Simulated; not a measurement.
# Preparing ZnO (P6_3mc) as a host crystal, part 2 of 3

Aim: the runs on the perfect crystal ZnO (P6_3mc) that a defect calculation needs first.

Plane-wave PAW DFT, r2SCAN; relaxation of the host's cell and atoms; PAW set soft_1 (the session's first sound run).

So far. Step 3 (Dielectric tensors of the host): The principal values of the electronic dielectric tensor are 5.30, 5.30 and 5.34. The principal values of the static dielectric tensor are 10.11, 10.11 and 10.97.

## 4. Defect free supercell relaxed in its symmetry

This step: plane-wave PAW DFT, r2SCAN; relaxation of the defect-free supercell in its symmetry; PAW set soft_1.

System of this step: ZnO (P6_3mc). The cell holds 72 atoms: 36 Zn and 36 O. Cell: a = 9.705 Å, b = 9.705 Å, c = 10.424 Å, α = 90.0°, β = 90.0°, γ = 120.0°.

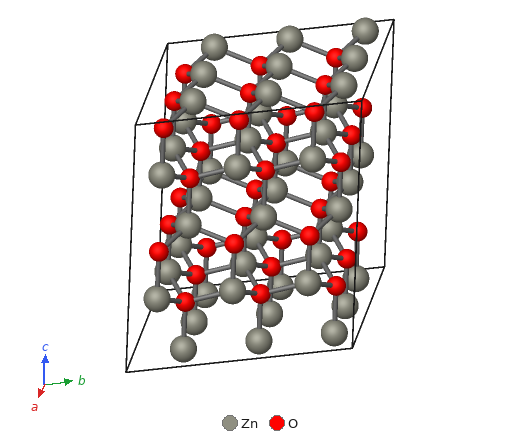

The cell of this step (zinc grey, oxygen red). Some periodic images of atoms are drawn too.

pristine.symmetric/input.yaml reads:

```yaml
crystal:
  lattice:
    - [9.7046860791, 0.0, 0.0]
    - [-4.8523430396, 8.4045046803, 0.0]
    - [0.0, 0.0, 10.4244164997]
  atoms:
    - { symbol: Zn, position: [0.2222222222, 0.1111111111, 0.2502087556] }
    - { symbol: Zn, position: [0.1111111111, 0.2222222222, 0.0002087556] }
    - { symbol: O, position: [0.2222222222, 0.1111111111, 0.4399462444] }
    - { symbol: O, position: [0.1111111111, 0.2222222222, 0.1899462443] }
    - { symbol: Zn, position: [0.2222222222, 0.1111111111, 0.7502087556] }
    - { symbol: Zn, position: [0.1111111111, 0.2222222222, 0.5002087556] }
    - { symbol: O, position: [0.2222222222, 0.1111111111, 0.9399462444] }
    - { symbol: O, position: [0.1111111111, 0.2222222222, 0.6899462444] }
    - { symbol: Zn, position: [0.2222222222, 0.4444444444, 0.2502087556] }
    - { symbol: Zn, position: [0.1111111111, 0.5555555556, 0.0002087556] }
    - { symbol: O, position: [0.2222222222, 0.4444444444, 0.4399462444] }
    - { symbol: O, position: [0.1111111111, 0.5555555556, 0.1899462443] }
    - { symbol: Zn, position: [0.2222222222, 0.4444444444, 0.7502087556] }
    - { symbol: Zn, position: [0.1111111111, 0.5555555556, 0.5002087556] }
    - { symbol: O, position: [0.2222222222, 0.4444444444, 0.9399462444] }
    - { symbol: O, position: [0.1111111111, 0.5555555556, 0.6899462444] }
    - { symbol: Zn, position: [0.2222222222, 0.7777777778, 0.2502087556] }
    - { symbol: Zn, position: [0.1111111111, 0.8888888889, 0.0002087556] }
    - { symbol: O, position: [0.2222222222, 0.7777777778, 0.4399462444] }
    - { symbol: O, position: [0.1111111111, 0.8888888889, 0.1899462443] }
    - { symbol: Zn, position: [0.2222222222, 0.7777777778, 0.7502087556] }
    - { symbol: Zn, position: [0.1111111111, 0.8888888889, 0.5002087556] }
    - { symbol: O, position: [0.2222222222, 0.7777777778, 0.9399462444] }
    - { symbol: O, position: [0.1111111111, 0.8888888889, 0.6899462444] }
    - { symbol: Zn, position: [0.5555555556, 0.1111111111, 0.2502087556] }
    - { symbol: Zn, position: [0.4444444444, 0.2222222222, 0.0002087556] }
    - { symbol: O, position: [0.5555555556, 0.1111111111, 0.4399462444] }
    - { symbol: O, position: [0.4444444444, 0.2222222222, 0.1899462443] }
    - { symbol: Zn, position: [0.5555555556, 0.1111111111, 0.7502087556] }
    - { symbol: Zn, position: [0.4444444444, 0.2222222222, 0.5002087556] }
    - { symbol: O, position: [0.5555555556, 0.1111111111, 0.9399462444] }
    - { symbol: O, position: [0.4444444444, 0.2222222222, 0.6899462444] }
    - { symbol: Zn, position: [0.5555555556, 0.4444444444, 0.2502087556] }
    - { symbol: Zn, position: [0.4444444444, 0.5555555556, 0.0002087556] }
    - { symbol: O, position: [0.5555555556, 0.4444444444, 0.4399462444] }
    - { symbol: O, position: [0.4444444444, 0.5555555556, 0.1899462443] }
    - { symbol: Zn, position: [0.5555555556, 0.4444444444, 0.7502087556] }
    - { symbol: Zn, position: [0.4444444444, 0.5555555556, 0.5002087556] }
    - { symbol: O, position: [0.5555555556, 0.4444444444, 0.9399462444] }
    - { symbol: O, position: [0.4444444444, 0.5555555556, 0.6899462444] }
    - { symbol: Zn, position: [0.5555555556, 0.7777777778, 0.2502087556] }
    - { symbol: Zn, position: [0.4444444444, 0.8888888889, 0.0002087556] }
    - { symbol: O, position: [0.5555555556, 0.7777777778, 0.4399462444] }
    - { symbol: O, position: [0.4444444444, 0.8888888889, 0.1899462443] }
    - { symbol: Zn, position: [0.5555555556, 0.7777777778, 0.7502087556] }
    - { symbol: Zn, position: [0.4444444444, 0.8888888889, 0.5002087556] }
    - { symbol: O, position: [0.5555555556, 0.7777777778, 0.9399462444] }
    - { symbol: O, position: [0.4444444444, 0.8888888889, 0.6899462444] }
    - { symbol: Zn, position: [0.8888888889, 0.1111111111, 0.2502087556] }
    - { symbol: Zn, position: [0.7777777778, 0.2222222222, 0.0002087556] }
    - { symbol: O, position: [0.8888888889, 0.1111111111, 0.4399462444] }
    - { symbol: O, position: [0.7777777778, 0.2222222222, 0.1899462443] }
    - { symbol: Zn, position: [0.8888888889, 0.1111111111, 0.7502087556] }
    - { symbol: Zn, position: [0.7777777778, 0.2222222222, 0.5002087556] }
    - { symbol: O, position: [0.8888888889, 0.1111111111, 0.9399462444] }
    - { symbol: O, position: [0.7777777778, 0.2222222222, 0.6899462444] }
    - { symbol: Zn, position: [0.8888888889, 0.4444444444, 0.2502087556] }
    - { symbol: Zn, position: [0.7777777778, 0.5555555556, 0.0002087556] }
    - { symbol: O, position: [0.8888888889, 0.4444444444, 0.4399462444] }
    - { symbol: O, position: [0.7777777778, 0.5555555556, 0.1899462443] }
    - { symbol: Zn, position: [0.8888888889, 0.4444444444, 0.7502087556] }
    - { symbol: Zn, position: [0.7777777778, 0.5555555556, 0.5002087556] }
    - { symbol: O, position: [0.8888888889, 0.4444444444, 0.9399462444] }
    - { symbol: O, position: [0.7777777778, 0.5555555556, 0.6899462444] }
    - { symbol: Zn, position: [0.8888888889, 0.7777777778, 0.2502087556] }
    - { symbol: Zn, position: [0.7777777778, 0.8888888889, 0.0002087556] }
    - { symbol: O, position: [0.8888888889, 0.7777777778, 0.4399462444] }
    - { symbol: O, position: [0.7777777778, 0.8888888889, 0.1899462443] }
    - { symbol: Zn, position: [0.8888888889, 0.7777777778, 0.7502087556] }
    - { symbol: Zn, position: [0.7777777778, 0.8888888889, 0.5002087556] }
    - { symbol: O, position: [0.8888888889, 0.7777777778, 0.9399462444] }
    - { symbol: O, position: [0.7777777778, 0.8888888889, 0.6899462444] }
basis:
  ecutwfc: 500
  xc_grid: 2
hamiltonian:
  xc: r2scan
  pseudopotentials: { kind: paw, paw: { folder: soft_1 } }
kpoints:
  mp_grid: { grid: [1, 1, 1] }
scf:
  occupations: { method: fermi_dirac, width: 0.01 }
  max_iter: 100
  lower_state_search: "off"
output:
  forces: true
relax:
  f_tol: 0.015
  max_steps: 60
  escape_saddle: false
checkpoint:
  write: "../pristine.symmetric.run"
  compress: false
  write_wavefunctions: false
  write_every: 100000
```

Launch:

```sh
dft run input.yaml --threads 32 --pin off --max-ram 84787MiB --backend cuda --events-out ev --progress --plain --runs-dir out --max-vram 78GiB
```

Numbers of over 12 decimals in the logs are rounded to 6 here.

The program printed:

```text
[...]
device memory: the entry about to start is reckoned to put 3.9 GiB on a device that reports 180.7 GiB free (of which the cap on the GPU budget leaves the run 78.0 GiB)
GPU FFT provider: cuFFT
GPU libraries: cuBLAS 13.8.1, cuFFT 12.4.0, cuSOLVER 12.3.2
GPU matrix products: emulated (plane waves: as basis.precision tells), large ones in fixed point in workspaces of 1.00 GiB
Crystal: 72 atoms, lattice volume = 850.248 Å³
Basis set: ecut = 500 eV, 21561 PW (Γ), exchange–correlation on 144×144×160 points (8 copies of the dense FFT grid, shifted against one another)
Bands: 396, of which v1, the nominal top of the filled ones, is band 324 counted from 1 (323 counted from 0)
Symmetry: 216 space group operations
[...]
k-points: 1
[...]
GPU buffer pool allocated for 414720 grid points (all kernels)
GPU transforms: local potential and band sums: pruned to the plane-wave sphere, on 72×72×80
[...]
SCF iter   1: F=-140183.271781 eV  HF=-140233.383484 eV  |Δ(HF+E_count)|=         —  Δρ=1.25e-1  dr2=6.94e1  dr2_τ=1.73e0  Hψ=1573
[...]
SCF iter   3: F=-140214.532046 eV  HF=-140215.388683 eV  |Δ(HF+E_count)|=   7.22e-1  Δρ=2.17e-2  dr2=3.17e0  dr2_τ=7.28e-2  Hψ=733
automatic band count: iteration 3 solves 375 bands in place of 396: the levels show a gap, and the empty bands left out lie too high to hold charge; the band table lists the bands solved (type scf.n_extra_bands for more)
SCF iter   4: F=-140215.535291 eV  HF=-140215.387920 eV  |Δ(HF+E_count)|=   7.63e-4  Δρ=8.27e-3  dr2=2.79e-1  dr2_τ=1.07e-2  Hψ=634
[...]
SCF iter   9: F=-140215.578343 eV  HF=-140215.578343 eV  |Δ(HF+E_count)|=   4.20e-6  Δρ=8.33e-6  dr2=4.45e-7  dr2_τ=2.15e-8  Hψ=1293
SCF 1 converged in 9 iterations: F = -140215.578343 eV  dr2 = 4.45e-7
[...]
relax step   1: F+E_penalty+E_count = -140215.57834341 eV  Δ(F+E_penalty+E_count) = +0.000e0 eV  max|allowed force component| = 1.324e-2 eV/Å  Δτ_max = 0.0000 Å  (9 SCF iters, dr2 threshold 5.63e-6 eV, accepted)
[...]
SCF iter   3: F=-140215.578344 eV  HF=-140215.578344 eV  |Δ(HF+E_count)|=   5.35e-8  Δρ=2.59e-6  dr2=4.61e-8  dr2_τ=1.65e-9  Hψ=1006
SCF 2 converged in 3 iterations: F = -140215.578344 eV  dr2 = 4.61e-8
relax step   2: F+E_penalty+E_count = -140215.57834351 eV  Δ(F+E_penalty+E_count) = -9.767e-8 eV  max|allowed force component| = 1.325e-2 eV/Å  Δτ_max = 0.0000 Å  (3 SCF iters, accepted)
[...]
SCF iter   2: F=-140215.578344 eV  HF=-140215.578344 eV  |Δ(HF+E_count)|=   4.39e-9  Δρ=1.18e-6  dr2=1.52e-8  dr2_τ=4.22e-10  Hψ=1012
SCF 3 converged in 2 iterations: F = -140215.578344 eV  dr2 = 1.52e-8
SCF converged after 2 iterations
Free energy (F): -140215.578344 eV
[...]
Internal energy: -140215.578344 eV  (E = F + TS)
E sigma→0 (E₀):  -140215.578344 eV
Fermi energy:    7.568908 eV
[...]
--- Forces (eV/Å), atoms counted from 1 ---
  atom   1  Zn    -0.00000000     0.00000000     0.01351164
  atom   2  Zn     0.00000000    -0.00000000     0.01351164
  atom   3  O     -0.00000000     0.00000000    -0.01299388
  atom   4  O      0.00000000    -0.00000000    -0.01299388
  atom   5  Zn    -0.00000000     0.00000000     0.01351164
  atom   6  Zn     0.00000000    -0.00000000     0.01351164
  [... 66 more lines of this table ...]
  max |Σ_I F_I| component: 1.86e-2 eV/Å
--- Relaxed structure (2 steps of the walk, 2 accepted, 0 SCFs on fresh bases) ---
  F+E_penalty+E_count = -140215.57834351 eV   max|allowed force component| = 1.325e-2 eV/Å
  atoms:
    - { symbol: Zn, position: [0.222222, 0.111111, 0.2502087556] }
    - { symbol: Zn, position: [0.111111, 0.222222, 0.000209] }
    - { symbol: O, position: [0.222222, 0.111111, 0.439946] }
    - { symbol: O, position: [0.111111, 0.222222, 0.189946] }
    - { symbol: Zn, position: [0.222222, 0.111111, 0.7502087556] }
    - { symbol: Zn, position: [0.111111, 0.222222, 0.5002087556] }
  [... 66 more lines of this table ...]
```

Elapsed: 2.4 s, on 1 × NVIDIA GB200 with 32 threads of Arm Neoverse V2, shared host; peak memory 1.2 GiB.

No atom moved by 0.005 Å in the relaxation.

## 5. Defect free supercell relaxed from displaced atoms

This step: plane-wave PAW DFT, r2SCAN; relaxation of the defect-free supercell from random displacements, a test of the host's stability; PAW set soft_1.

pristine.rattled/input.yaml, as its differences from pristine.symmetric/input.yaml of step 4:

```diff
@@ -94,6 +94,6 @@
   f_tol: 0.015
-  max_steps: 60
-  escape_saddle: false
+  max_steps: 120
+  random_displacement: { amplitude: 0.06, seed: 925 }
 checkpoint:
-  write: "../pristine.symmetric.run"
+  write: "../pristine.rattled.run"
   compress: false
```

The program printed:

```text
[...]
Crystal: 72 atoms, lattice volume = 850.248 Å³
Basis set: ecut = 500 eV, 21561 PW (Γ), exchange–correlation on 144×144×160 points (8 copies of the dense FFT grid, shifted against one another)
Bands: 396, of which v1, the nominal top of the filled ones, is band 324 counted from 1 (323 counted from 0)
Symmetry: 1 space group operations
k-points: 1
[...]
SCF iter   1: F=-140181.853609 eV  HF=-140231.763608 eV  |Δ(HF+E_count)|=         —  Δρ=1.24e-1  dr2=6.92e1  dr2_τ=1.76e0  Hψ=1578
[...]
SCF iter   3: F=-140213.040556 eV  HF=-140213.902243 eV  |Δ(HF+E_count)|=   6.88e-1  Δρ=2.17e-2  dr2=3.16e0  dr2_τ=7.29e-2  Hψ=733
[...]
SCF 1 converged in 10 iterations: F = -140214.085855 eV  dr2 = 2.10e-6
[...]
relax step   1: F+E_penalty+E_count = -140214.08585543 eV  Δ(F+E_penalty+E_count) = +0.000e0 eV  max|allowed force component| = 1.507e0 eV/Å  Δτ_max = 0.0000 Å  (10 SCF iters, dr2 threshold 5.63e-6 eV, accepted)
[...]
relax step   2: F+E_penalty+E_count = -140214.98007509 eV  Δ(F+E_penalty+E_count) = -8.942e-1 eV  max|allowed force component| = 8.388e-1 eV/Å  Δτ_max = 0.0377 Å  (6 SCF iters, dr2 threshold 1.00e-4 eV, accepted)
relax step   3: F+E_penalty+E_count = -140215.57828152 eV  Δ(F+E_penalty+E_count) = -5.982e-1 eV  max|allowed force component| = 1.683e-2 eV/Å  Δτ_max = 0.0480 Å  (7 SCF iters, dr2 threshold 4.40e-5 eV, accepted)
relax step   4: F+E_penalty+E_count = -140215.57828412 eV  Δ(F+E_penalty+E_count) = -2.600e-6 eV  max|allowed force component| = 1.716e-2 eV/Å  Δτ_max = 0.0000 Å  (5 SCF iters, accepted)
[...]
SCF iter   2: F=-140215.576279 eV  HF=-140215.576330 eV  |Δ(HF+E_count)|=   1.69e-3  Δρ=3.70e-4  dr2=4.30e-4  dr2_τ=1.21e-5  Hψ=769
[...]
SCF iter   7: F=-140215.578848 eV  HF=-140215.578848 eV  |Δ(HF+E_count)|=   2.15e-8  Δρ=9.61e-7  dr2=7.94e-9  dr2_τ=2.49e-10  Hψ=1234
SCF 5 converged in 7 iterations: F = -140215.578848 eV  dr2 = 7.94e-9
relax step   5: F+E_penalty+E_count = -140215.57884818 eV  Δ(F+E_penalty+E_count) = -5.641e-4 eV  max|allowed force component| = 5.278e-4 eV/Å  Δτ_max = 0.0060 Å  (7 SCF iters, accepted)
[...]
SCF iter   1: F=-140215.578848 eV  HF=-140215.578848 eV  |Δ(HF+E_count)|=         —  Δρ=9.60e-7  dr2=7.92e-9  dr2_τ=2.49e-10  Hψ=1450
[...]
SCF iter   2: F=-140215.578848 eV  HF=-140215.578848 eV  |Δ(HF+E_count)|=  5.53e-10  Δρ=5.66e-7  dr2=3.31e-9  dr2_τ=5.19e-11  Hψ=724
SCF 6 converged in 2 iterations: F = -140215.578848 eV  dr2 = 3.31e-9
SCF converged after 2 iterations
Free energy (F): -140215.578848 eV
[...]
Internal energy: -140215.578848 eV  (E = F + TS)
E sigma→0 (E₀):  -140215.578848 eV
Fermi energy:    7.568309 eV
[...]
--- Forces (eV/Å), atoms counted from 1 ---
  atom   1  Zn     0.00057378    -0.00011320     0.00044132
  atom   2  Zn    -0.00003852    -0.00042247     0.00048684
  atom   3  O      0.00012574    -0.00001127     0.00018854
  atom   4  O      0.00028174    -0.00029414     0.00031236
  atom   5  Zn    -0.00024723    -0.00009540     0.00008730
  atom   6  Zn     0.00014680     0.00027088     0.00011575
  [... 66 more lines of this table ...]
  max |Σ_I F_I| component: 1.19e-2 eV/Å
--- Relaxed structure (5 steps of the walk, 5 accepted, 0 SCFs on fresh bases) ---
  F+E_penalty+E_count = -140215.57884818 eV   max|allowed force component| = 5.278e-4 eV/Å
  atoms:
    - { symbol: Zn, position: [0.222041, 0.111274, 0.250443] }
    - { symbol: Zn, position: [0.110990, 0.222407, 0.000438] }
    - { symbol: O, position: [0.222070, 0.111266, 0.439989] }
    - { symbol: O, position: [0.110953, 0.222401, 0.189983] }
    - { symbol: Zn, position: [0.222105, 0.111269, 0.750461] }
    - { symbol: Zn, position: [0.110955, 0.222365, 0.500465] }
  [... 66 more lines of this table ...]
```

Elapsed: 5.3 s, on 1 × NVIDIA GB200 with 32 threads; peak memory 1.2 GiB.

Step by step:

| step | energy less that of the first step (eV) | largest force component (eV/Å) |
| --- | --- | --- |
| 1 | 0.0000 | 1.5067 |
| 2 | -0.8942 | 0.8388 |
| 3 | -1.4924 | 0.0168 |
| 4 | -1.4924 | 0.0172 |
| 5 | -1.4930 | 0.0005 |

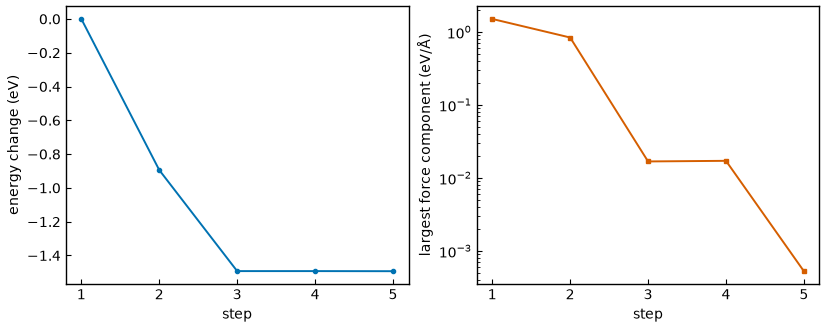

Energy and largest force along the relaxation.

The relaxation ends 21 meV an atom lower than the displaced start, with a largest force component of 5.3e-4 eV/Å.

## 6. Host on a dense mesh

This step: plane-wave PAW DFT, r2SCAN; single point of the defect-free host, a test of the k-point sampling; PAW set soft_1.

System of this step: ZnO (P6_3mc). It takes space group P6_3mc (No. 186, hexagonal). The conventional cell has a = 3.235 Å, b = 3.235 Å, c = 5.212 Å, α = 90.00°, β = 90.00°, γ = 120.00°. Zn has 4 O at 1.97 to 1.98 Å nearest. Nearest to O lie 4 Zn at 1.97 to 1.98 Å. Farther neighbours and most contacts between anions are not listed.

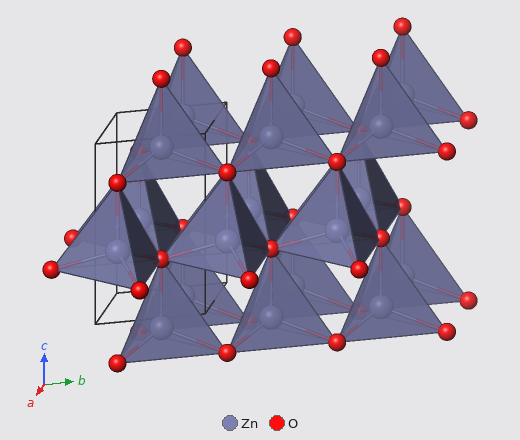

The cell of this step (zinc blue, oxygen red). 2×3×1 cells are drawn. Some periodic images of atoms are drawn too.

dense/input.yaml reads:

```yaml
crystal:
  lattice:
    - [3.2348953597, 0.0, 0.0]
    - [-1.6174476799, 2.8015015601, 0.0]
    - [0.0, 0.0, 5.2122082498]
  atoms:
    - { symbol: Zn, position: [0.6666666667, 0.3333333333, 0.5004175113] }
    - { symbol: Zn, position: [0.3333333333, 0.6666666667, 0.0004175113] }
    - { symbol: O, position: [0.6666666667, 0.3333333333, 0.8798924887] }
    - { symbol: O, position: [0.3333333333, 0.6666666667, 0.3798924887] }
basis:
  ecutwfc: 500
  xc_grid: 2
hamiltonian:
  xc: r2scan
  pseudopotentials: { kind: paw, paw: { folder: soft_1 } }
kpoints:
  mp_grid: { grid: [10, 10, 6] }
scf:
  occupations: { method: fermi_dirac, width: 0.01 }
  max_iter: 100
  lower_state_search: "off"
checkpoint:
  write: "../dense.run"
  compress: false
  write_wavefunctions: false
  write_every: 100000
```

The program printed:

```text
[...]
GPU FFT provider: cuFFT
GPU libraries: cuBLAS 13.8.1, cuFFT 12.4.0, cuSOLVER 12.3.2
[...]
Crystal: 4 atoms, lattice volume = 47.236 Å³
Basis set: ecut = 500 eV, 1165 PW (Γ), exchange–correlation on 48×48×80 points (8 copies of the dense FFT grid, shifted against one another)
Bands: 22, of which v1, the nominal top of the filled ones, is band 18 counted from 1 (17 counted from 0)
Symmetry: 12 space group operations
[...]
k-points: 56 of 600 (time reversal used)
[...]
GPU buffer pool allocated for 23040 grid points (all kernels)
[...]
SCF iter   1: F=-7788.065179 eV  HF=-7790.851699 eV  |Δ(HF+E_count)|=         —  Δρ=1.24e-1  dr2=3.82e0  dr2_τ=8.82e-2  Hψ=6256
[...]
SCF iter   9: F=-7789.864841 eV  HF=-7789.864841 eV  |Δ(HF+E_count)|=   2.05e-7  Δρ=6.57e-6  dr2=1.73e-8  dr2_τ=8.48e-10  Hψ=3317
SCF 1 converged in 9 iterations: F = -7789.864841 eV  dr2 = 1.73e-8
[...]
SCF converged after 9 iterations
Free energy (F): -7789.864841 eV
[...]
Internal energy: -7789.864841 eV  (E = F + TS)
E sigma→0 (E₀):  -7789.864841 eV
Fermi energy:    7.539017 eV
[...]
```

Wall time 1.1 s (1 × NVIDIA GB200 with 32 threads); peak memory 0.93 GiB; 2.1 s of CPU time.

## 7. Defect free supercell at the zone centre

System of this step: ZnO (P6_3mc). The cell holds 72 atoms: 36 Zn and 36 O. Cell: a = 9.705 Å, b = 9.705 Å, c = 10.424 Å, α = 90.0°, β = 90.0°, γ = 120.0°.

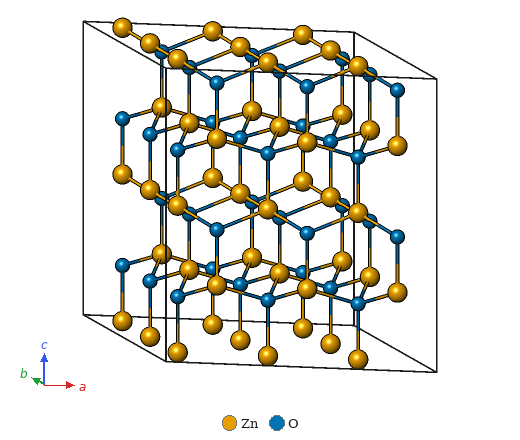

The cell of this step (zinc orange, oxygen blue). Some periodic images of atoms are drawn too.

pristine.sampling_gamma/input.yaml, as its differences from pristine.rattled/input.yaml of step 5:

```diff
@@ -90,10 +90,4 @@
   lower_state_search: "off"
-output:
-  forces: true
-relax:
-  f_tol: 0.015
-  max_steps: 120
-  random_displacement: { amplitude: 0.06, seed: 925 }
 checkpoint:
-  write: "../pristine.rattled.run"
+  write: "../pristine.sampling_gamma.run"
   compress: false
```

The program printed:

```text
[...]
GPU FFT provider: cuFFT
GPU libraries: cuBLAS 13.8.1, cuFFT 12.4.0, cuSOLVER 12.3.2
[...]
Crystal: 72 atoms, lattice volume = 850.248 Å³
Basis set: ecut = 500 eV, 21561 PW (Γ), exchange–correlation on 144×144×160 points (8 copies of the dense FFT grid, shifted against one another)
Bands: 396, of which v1, the nominal top of the filled ones, is band 324 counted from 1 (323 counted from 0)
Symmetry: 216 space group operations
[...]
k-points: 1
[...]
GPU buffer pool allocated for 414720 grid points (all kernels)
[...]
SCF iter   1: F=-140183.271652 eV  HF=-140233.383517 eV  |Δ(HF+E_count)|=         —  Δρ=1.25e-1  dr2=6.94e1  dr2_τ=1.73e0  Hψ=1573
[...]
SCF iter  10: F=-140215.578344 eV  HF=-140215.578344 eV  |Δ(HF+E_count)|=   9.29e-8  Δρ=1.12e-6  dr2=1.24e-8  dr2_τ=5.76e-10  Hψ=991
SCF 1 converged in 10 iterations: F = -140215.578344 eV  dr2 = 1.24e-8
[...]
SCF converged after 10 iterations
Free energy (F): -140215.578344 eV
[...]
Internal energy: -140215.578344 eV  (E = F + TS)
E sigma→0 (E₀):  -140215.578344 eV
Fermi energy:    7.568913 eV
[...]
```

Elapsed: 1.5 s, on 1 × NVIDIA GB200 with 32 threads; peak memory 1.1 GiB.

(Continued in part 3 of 3.)

[Logs are printed without paths, hosts, clocks, repeated set-up lines and the standing remarks that a program may print on its own settings, such as how far it seeks lower states.]

[Hosts, paths, dates, database ids (printed as entryN), source tags and the programs' standing remarks are cut or masked in the printed files.]

[Runs of the host that timed out are not shown.]

[For some hosts the program warned that the k-mesh of the response run may be too coarse for force constants and the static dielectric constant; such warnings are not always shown.]

[The program warned that the k-mesh of a response run behind this text may be too coarse: force constants, and the static dielectric constant and all else formed from them, are not shown converged.]
